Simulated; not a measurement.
# Monte Carlo for the magnet Co

Cobalt (Co) (space group P6₃/mmc, No. 194), a = 2.507 Å and c = 4.070 Å. Exchange couplings were computed with PBEsol (a plane-wave cutoff of 420 eV and 18 × 18 × 10 k-points), in the ferromagnetic state. A classical Heisenberg model with these couplings (pairs out to 7.5 Å, 512 spins in a periodic cell) was then sampled by Monte Carlo. The order parameter is 1 when all spins follow the pattern of the state that the couplings come from.

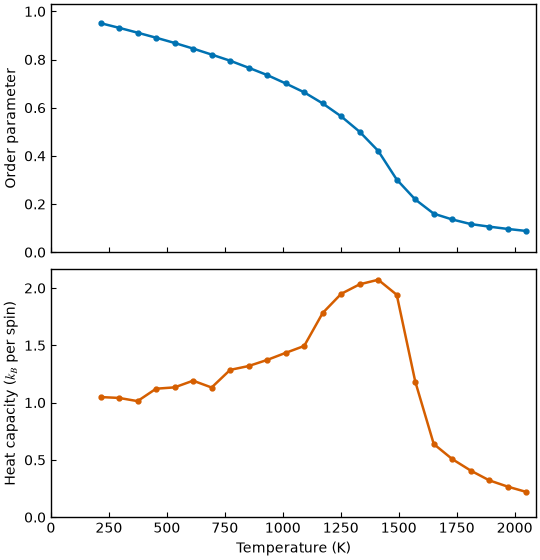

The heat capacity is highest at 1412 K, and the order parameter falls through one half at 1332 K. Mean-field theory with the same couplings gives 1783 K, 26 % more: it leaves out fluctuations, and the small cell moves the peak down by a few per cent too. The heat capacity tends to about 1 k_B per spin at low temperature, as it must for classical spins; real, quantum spins freeze out and it goes to zero. In experiment too, the crystal is a ferromagnet.

Measured cost: 13 min on 4 threads of Arm Neoverse V1, shared host (SCF, exchange couplings and bands, from a saved state, PBEsol, spin-polarised, Co, 2 atoms, k-mesh 18×18×10, cutoff 420 eV). The earlier runs whose files it reads are not counted.
